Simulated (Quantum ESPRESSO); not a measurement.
# IrO2: valence-band photoemission, part 4 of 22

Aim: the valence spectrum of IrO2 from He I to hard X-rays, and which orbitals make each feature.

From the literature, measured:
- Band energy, d-band center of the valence band photoemission spectrum relative to the Fermi level: -2.78 eV (valence band photoemission, background-corrected; rutile Ir oxide reference; Centroid computed from the measured valence band spectrum; occupied states only, includes O 2p contribution, depends on background and integration range). “Sub-10-nm-sized Au@AuxIr1−x metal-core/alloy-shell nanoparticles as highly durable catalysts for acidic water splitting”, 2024, pmc:10914371.
- Spin–orbit splitting, Ir 4f core level splitting (4f5/2 - 4f7/2), approximate: 3 eV (XPS, monochromatic Al K-alpha; sintered polycrystalline pellet, fractured in vacuum; core-level 4f splitting from peak positions, not a valence band splitting). “Anomalies in the electronic structure of a 5d transition metal oxide, IrO2”, 2021, arxiv:2109.12330.

Quantum ESPRESSO 7.5; DFT, PBE, plane waves, ultrasoft GBRV pseudopotentials, scalar-relativistic (the session's first sound run).

So far. Step 2 (The base run: self-consistent run): The run ends at a pressure of 5.84 GPa, with forces up to 0.087 eV/Å.

### Step 4. Projected DOS and spectra (continued)

Maxima picked by a test of local sharpness, so broad peaks and shoulders can be missing; peaks within 0.45 eV of a curve's cut are left out. Valence peaks, by row:

```
photon energy (eV)  binding energy (eV)  height (% of the maximum within 13 eV)  main shell  its share (%)
              21.2                7.904                                   57.92        O 2p          52.45
              21.2                5.254                                   54.97        O 2p          65.44
              21.2                1.704                                     100       Ir 5d          85.48
              21.2                0.304                                   38.25       Ir 5d          66.98
                60                19.55                                   16.72        O 2s          76.25
                60                7.904                                    65.1        O 2p          59.58
                60                5.254                                   64.26        O 2p          71.45
                60                1.704                                     100       Ir 5d          81.26
                60                0.304                                   40.54       Ir 5d          60.08
               400                19.55                                    83.3        O 2s          94.51
               400                7.904                                   55.29       Ir 5d          49.51
               400                5.254                                   52.37        O 2p          58.59
               400                1.704                                     100       Ir 5d          85.52
               400                0.304                                   37.19       Ir 5d          68.93
              1487                19.55                                   21.33        O 2s          76.95
              1487                7.904                                   33.81       Ir 5d          93.36
              1487                5.204                                   24.34       Ir 5d          89.36
              1487                1.704                                     100       Ir 5d          98.61
              1487                0.304                                   30.41       Ir 5d          97.18
              5415                 19.6                                   14.43        O 2s          61.83
              5415                7.904                                   33.02       Ir 5d          95.97
              5415                5.204                                   23.01       Ir 5d          94.91
              5415                1.704                                     100       Ir 5d             99
              5415                0.304                                   30.01       Ir 5d          98.89
```

The intensity has structure finer than the step of the table below, so its rows give means over 2.5 eV, whole bins alone (the curve runs from -22.8 to 1.47 eV). Peaks (eV: height): Ir L-beta5 -1.93: 100.0; O K -7.93: 81.4, -5.23: 100.0, -1.43: 41.5; O K, E along x -8.03: 66.1, -5.13: 94.5, -1.53: 46.7; O K, E along y -8.03: 66.1, -5.13: 94.5, -1.53: 46.7; O K, E along z -7.83: 113, -5.23: 111, -1.43: 31.5.

Shapes are the site's partial DOS without matrix elements, which overweights lines from ligand s bands. The intensity by emission energy less the core level's binding energy, zero at the Fermi level; means over each step; values in % of the unpolarised maximum:

```
emission energy less the core level's binding energy (eV)  Ir L-beta5    O K  O K, E along x  O K, E along y  O K, E along z
                                                    -20.0        10.6  0.483           0.506           0.506           0.437
                                                    -17.5        11.5  0.530           0.525           0.525           0.540
                                                    -15.0        13.5  0.876           0.859           0.859           0.907
                                                    -12.5        21.6   2.08            2.10            2.10            2.05
                                                    -10.0        41.6   17.3            19.5            19.5            12.7
                                                     -7.5        66.1   68.6            58.2            58.2            89.6
                                                     -5.0        80.1   88.5            87.0            87.0            91.4
                                                     -2.5        96.1   44.5            53.2            53.2            27.1
                                                      0.0        75.0   18.6            23.4            23.4            7.89
```

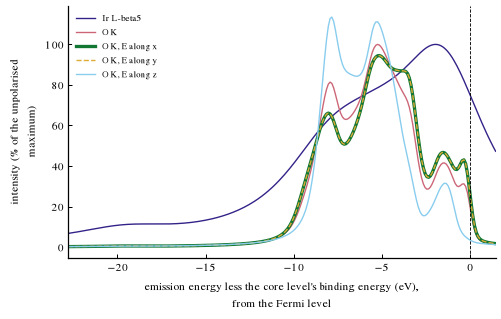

Intensity against emission energy less the core level's binding energy.

Recipe: projected DOS times atomic cross section and asymmetry factor (unpolarised light, 54.7° from the beam), occupied states only, Fermi edge at 300 K, a Lorentzian width of 0.05 eV growing by 0.08 eV per eV of binding energy, and a resolution of 0.35 eV. Curves are cut 10 eV under the photon energy, above any shell that the free atom's threshold puts out of reach, or at the lower edge of the window: 11.2 eV at 21.2 eV, 22.9 eV at 60 eV, 22.9 eV at 400 eV, 22.9 eV at 1486.7 eV and 22.9 eV at 5414.7 eV. Matrix elements of the solid and inelastic losses aren't modelled, nor non-dipole terms, which matter above 3 keV.

How the area divides among the shells (%):

```
shell  21.2 eV  60 eV  400 eV  1486.7 eV  5414.7 eV
Ir 5d     51.8   42.2    35.4       80.5       87.7
Ir 6s      0.0    0.0     0.5        0.7        1.6
 O 2s      0.0    7.5    37.1       15.2        9.0
 O 2p     47.9   50.1    26.7        3.1        0.5
```

At the Fermi level the DOS is 2.59 states/eV a cell, and on the broadened curves Ir 5d holds 55 % of the total there.

Measured cost of this study's runs, whether or not they are used above (IrO2, 6 atoms, k-mesh 6×6×8, cutoff 544.2 eV), all on 4 MPI ranks of Arm Neoverse V2, shared host:

| program | run | level | wall time |
| --- | --- | --- | --- |
| Quantum ESPRESSO's pw.x | SCF | PBE, spin-polarised | 54 s |
| Quantum ESPRESSO's projwfc.x | projections | PBE | 3.7 s |

Each time is that of one step. Some steps read the files of earlier runs, which need not all be listed here.

(Part 4 of 22 ends here.)

[Logs are printed without paths, hosts, clocks, repeated set-up lines and the standing remarks that a program may print on its own settings, such as how far it seeks lower states.]

[Hosts, paths, dates, database ids (printed as entryN), source tags and the programs' standing remarks are cut or masked in the printed files.]

[Maps of the electrostatic potential energy from the unnamed code leave out the sawtooth potential of an applied field or a dipole correction, so their vacuum need not be flat; work functions include it.]

[Peak lists hold at most the 14 tallest peaks of each spectrum; further lines can be left out.]
